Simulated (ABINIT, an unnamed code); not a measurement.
# CsH (Pm-3m): the gap against temperature, part 3 of 5

Wanted: the electron-phonon correction to the gap of CsH (Pm-3m).

ABINIT 10.8.3; DFT LDA, scalar-relativistic, plane waves, PseudoDojo norm-conserving pseudopotentials.

So far, highest frequency (cm⁻¹): step 7 (interpolated phonon bands) 723. The relaxed cell has a = 3.637 Å (conventional setting).

## Step 9: Zone-centre analysis

anaddb reads the merged derivatives, imposes the acoustic sum rule and charge neutrality, and adds the LO-TO term along chosen directions.

File anaddb.abi:

```
ddb_filepath "gamma_DDB"
output_file "anaddb.abo"
outdata_prefix "anaddb"
asr 1
chneut 1
enunit 2
eivec 1
nph1l 1
qph1l 0.0 0.0 0.0 1.0
dieflag 1
nph2l 3
qph2l 
    1.0 0.0 0.0 0.0
    0.0 0.0 1.0 0.0
    1.0 1.0 1.0 0.0
```

File mrgddb.in:

```
gamma_DDB
merged
2
dfpt_gammao_DS2_DDB
gso_DDB
```

Launch:

```console
$ mrgddb < mrgddb.in > mrgddb.log
$ OMP_NUM_THREADS=1 anaddb anaddb.abi > anaddb.log
```

Numbers of over 12 decimals in the logs are rounded to 6 here.

anaddb.abo, the main output file:

```text
[banners, grids, parts of the stress and lines that vanish by symmetry left out]
-outvars_anaddb: echo values of input variables ----------------------

 Flags :
[...]
Dielectric Tensor and Effective Charges
[...]
Effective charge tensors after
[...]
Phonon wavevector (reduced coordinates) :  0.00000  0.00000  0.00000
 Phonon energies in Hartree :
[...]
Phonon energies in meV     :
-  0.000000E+00  0.000000E+00  0.000000E+00  5.151764E+01  5.151764E+01
-  5.151764E+01
 Phonon frequencies in cm-1    :
-  0.000000E+00  0.000000E+00  0.000000E+00  4.155178E+02  4.155178E+02
-  4.155178E+02
 Phonon frequencies in Thz     :
-  0.000000E+00  0.000000E+00  0.000000E+00  1.245691E+01  1.245691E+01
-  1.245691E+01
 Phonon energies in Kelvin  :
-  0.000000E+00  0.000000E+00  0.000000E+00  5.978374E+02  5.978374E+02
-  5.978374E+02
[...]
-  1  0.00000000E+00  0.00000000E+00  2.02398824E-03
-     0.00000000E+00  0.00000000E+00  0.00000000E+00
-  2  0.00000000E+00  0.00000000E+00  2.02398461E-03
-     0.00000000E+00  0.00000000E+00  0.00000000E+00
[...]
-  1  0.00000000E+00  2.02398824E-03  0.00000000E+00
-     0.00000000E+00  0.00000000E+00  0.00000000E+00
-  2  0.00000000E+00  2.02398461E-03  0.00000000E+00
-     0.00000000E+00  0.00000000E+00  0.00000000E+00
[...]
-  1  2.02398824E-03  0.00000000E+00  0.00000000E+00
-     0.00000000E+00  0.00000000E+00  0.00000000E+00
-  2  2.02398461E-03  0.00000000E+00  0.00000000E+00
-     0.00000000E+00  0.00000000E+00  0.00000000E+00
[...]
-  1  0.00000000E+00  0.00000000E+00  1.76259764E-04
-     0.00000000E+00  0.00000000E+00  0.00000000E+00
-  2  0.00000000E+00  0.00000000E+00 -2.32413851E-02
-     0.00000000E+00  0.00000000E+00  0.00000000E+00
[...]
-  1  0.00000000E+00  1.76259764E-04  0.00000000E+00
-     0.00000000E+00  0.00000000E+00  0.00000000E+00
-  2  0.00000000E+00 -2.32413851E-02  0.00000000E+00
-     0.00000000E+00  0.00000000E+00  0.00000000E+00
[...]
-  1  1.76259764E-04  0.00000000E+00  0.00000000E+00
-     0.00000000E+00  0.00000000E+00  0.00000000E+00
-  2 -2.32413851E-02  0.00000000E+00  0.00000000E+00
-     0.00000000E+00  0.00000000E+00  0.00000000E+00
[...]
-     1          0.000000     0.000000     0.000001     0.000001
-     2          0.000000     0.000001     0.000000     0.000001
-     3          0.000001     0.000000     0.000000     0.000001
-     4          0.000000     0.000000     1.182691     1.182691
-     5          0.000000     1.182691     0.000000     1.182691
-     6          1.182691     0.000000     0.000000     1.182691
[...]
-   1     Real    0.0000E+00  0.0000E+00  0.0000E+00  0.0000E+00  0.0000E+00  0.0000E+00  0.0000E+00
[...]
-   2     Real    0.0000E+00  0.0000E+00  0.0000E+00  0.0000E+00  0.0000E+00  0.0000E+00  0.0000E+00
[...]
-   3     Real    0.0000E+00  0.0000E+00  0.0000E+00  0.0000E+00  0.0000E+00  0.0000E+00  0.0000E+00
[...]
-   4     Real    0.0000E+00  0.0000E+00  7.5560E-04  0.0000E+00  0.0000E+00  0.0000E+00  7.5560E-04
[...]
-   5     Real    0.0000E+00  7.5560E-04  0.0000E+00  0.0000E+00  0.0000E+00  0.0000E+00  7.5560E-04
[...]
-   6     Real    7.5560E-04  0.0000E+00  0.0000E+00  0.0000E+00  0.0000E+00  0.0000E+00  7.5560E-04
[...]
Phonon at Gamma, with non-analyticity in the
[...]
Phonon energies in Hartree :
[...]
Phonon energies in meV     :
-  0.000000E+00  0.000000E+00  0.000000E+00  5.151764E+01  5.151764E+01
-  8.802685E+01
 Phonon frequencies in cm-1    :
-  0.000000E+00  0.000000E+00  0.000000E+00  4.155178E+02  4.155178E+02
-  7.099844E+02
 Phonon frequencies in Thz     :
-  0.000000E+00  0.000000E+00  0.000000E+00  1.245691E+01  1.245691E+01
-  2.128480E+01
 Phonon energies in Kelvin  :
-  0.000000E+00  0.000000E+00  0.000000E+00  5.978374E+02  5.978374E+02
-  1.021509E+03
[...]
-  1  0.00000000E+00  0.00000000E+00  2.02398824E-03
-     0.00000000E+00  0.00000000E+00  0.00000000E+00
-  2  0.00000000E+00  0.00000000E+00  2.02398461E-03
-     0.00000000E+00  0.00000000E+00  0.00000000E+00
[...]
Phonon at Gamma, with non-analyticity in the
[...]
Phonon energies in Hartree :
[...]
Phonon energies in meV     :
-  0.000000E+00  0.000000E+00  0.000000E+00  5.151764E+01  5.151764E+01
-  8.802685E+01
 Phonon frequencies in cm-1    :
-  0.000000E+00  0.000000E+00  0.000000E+00  4.155178E+02  4.155178E+02
-  7.099844E+02
 Phonon frequencies in Thz     :
-  0.000000E+00  0.000000E+00  0.000000E+00  1.245691E+01  1.245691E+01
-  2.128480E+01
 Phonon energies in Kelvin  :
-  0.000000E+00  0.000000E+00  0.000000E+00  5.978374E+02  5.978374E+02
-  1.021509E+03
[...]
Phonon at Gamma, with non-analyticity in the
[...]
Phonon energies in Hartree :
[...]
Phonon energies in meV     :
-  0.000000E+00  0.000000E+00  0.000000E+00  5.151764E+01  5.151764E+01
-  8.802685E+01
 Phonon frequencies in cm-1    :
-  0.000000E+00  0.000000E+00  0.000000E+00  4.155178E+02  4.155178E+02
-  7.099844E+02
 Phonon frequencies in Thz     :
-  0.000000E+00  0.000000E+00  0.000000E+00  1.245691E+01  1.245691E+01
-  2.128480E+01
 Phonon energies in Kelvin  :
-  0.000000E+00  0.000000E+00  0.000000E+00  5.978374E+02  5.978374E+02
-  1.021509E+03
[...]
-  1  7.04332091E-06 -2.02386848E-03 -2.08602872E-05
-     0.00000000E+00  0.00000000E+00  0.00000000E+00
-  2  7.04250693E-06 -2.02386565E-03 -2.08610511E-05
-     0.00000000E+00  0.00000000E+00  0.00000000E+00
[...]
-  1  2.02396937E-03  6.98960567E-06  5.24434995E-06
-     0.00000000E+00  0.00000000E+00  0.00000000E+00
-  2  2.02396654E-03  6.99039388E-06  5.24514130E-06
-     0.00000000E+00  0.00000000E+00  0.00000000E+00
[...]
-  1  2.95349665E-05  1.07214140E-04 -1.36749107E-04
-     0.00000000E+00  0.00000000E+00  0.00000000E+00
-  2 -3.89444260E-03 -1.41371183E-02  1.80315609E-02
-     0.00000000E+00  0.00000000E+00  0.00000000E+00
[...]
-  1  1.40852246E-04 -9.60041545E-05 -4.48480918E-05
-     0.00000000E+00  0.00000000E+00  0.00000000E+00
-  2 -1.85725955E-02  1.26589840E-02  5.91361155E-03
-     0.00000000E+00  0.00000000E+00  0.00000000E+00
[...]
Direction                     Dielectric constant
[...]
0.00000   0.00000   1.00000     12.41400421
   1.00000   1.00000   1.00000     12.41400421
-
```

Hardware: 1 thread of Arm Neoverse N1, shared host.

Numbers from this step:

```
mean static dielectric constant      : 12.41
highest mode moved by the LO-TO term : 710.0 cm⁻¹
```

No LO-TO term; unit eigenvectors of the mass-weighted matrix, from anaddb's displacements. Modes at Γ, with each element's share of the kinetic energy:

```tsv
mode	frequency (cm⁻¹)	symmetry	Cs %	H %
1	0.0	acoustic	99	1
2	0.0	acoustic	99	1
3	0.0	acoustic	99	1
4	415.5	T1u	1	99
5	415.5	T1u	1	99
6	415.5	T1u	1	99
```

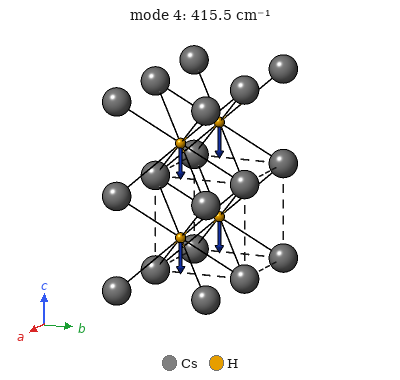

Displacement patterns of mode 4 at Γ; arrows are exaggerated. 2×1×2 cells are drawn. Some periodic images of atoms are drawn too.

Trace of the oscillator strength, degenerate modes summed. Infrared lines, with heights relative to the strongest:

```tsv
position (cm⁻¹)	lines merged	IR intensity, relative
416	3	100
```

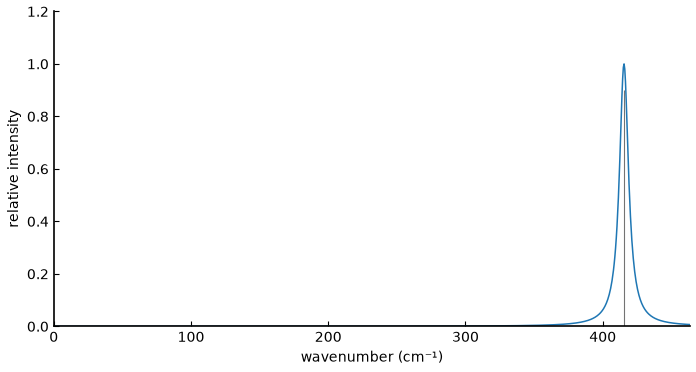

The infrared spectrum, broadened with Lorentzians of width 8 cm⁻¹; bars mark the lines.

Static dielectric tensor (ions relaxed, fixed cell):

```
12.41  0.00  0.00
 0.00 12.41  0.00
 0.00  0.00 12.41
```

## Step 10: Levels on a dense mesh

The self-energy needs states at k+q for every q of the fine mesh, and a few empty bands; the higher ones come from a Sternheimer equation.

File nscf.abi:

```
# bands on a dense mesh
iscf -2
getden_filepath "gso_DEN"
tolwfr 1.0d-16
nbdbuf 2
prtwf 1

# basis, mesh and filling
ecut 31.0
ngkpt 12 12 12
nshiftk 1
shiftk 0.0 0.0 0.0
istwfk *1
occopt 1
nband 13
nstep 100
diemac 9.0
prtebands 0
prtgsr 0
useylm 1

# cell and atoms
acell 3*1.0 Angstrom
rprim 
    3.636629804 0.0 0.0
    0.0 3.636629804 0.0
    0.0 0.0 3.636629804
ntypat 2
znucl 55 1
natom 2
typat 1 2
xred 
    0.0 0.0 0.0
    0.5 0.5 0.5
pp_dirpath "./pseudo"
pseudos "Cs.upf, H.upf"
```

Launch:

```console
$ OMP_NUM_THREADS=1 mpirun -n 2 abinit nscf.abi > nscf.log
```

nscf.abo, the main output file:

```text
[banners, grids, parts of the stress and lines that vanish by symmetry left out]
- input  file    -> nscf.abi
- output file    -> nscf.abo
- root for input  files -> nscfi
[...]
Symmetries : space group Pm -3 m (#221); Bravais cP (primitive cubic)
[...]
mpw =        2721          nfft =       46656          nkpt =          84
[...]
== DATASET  1 ==================================================================
[...]
cutoff_energies: {ecut:  31.0, pawecutdg:  -1.0, }
[...]
-outvars: echo values of variables after computation
            acell      1.8897261259E+00  1.8897261259E+00  1.8897261259E+00 Bohr
================================================================================
```

(Part 3 of 5 ends here.)

[Host names and launcher messages were left out of these logs when they were recorded.]

[Logs are printed without paths, hosts, clocks, repeated set-up lines and the standing remarks that a program may print on its own settings, such as how far it seeks lower states.]

[Hosts, paths, dates, database ids (printed as entryN), source tags and the programs' standing remarks are cut or masked in the printed files.]
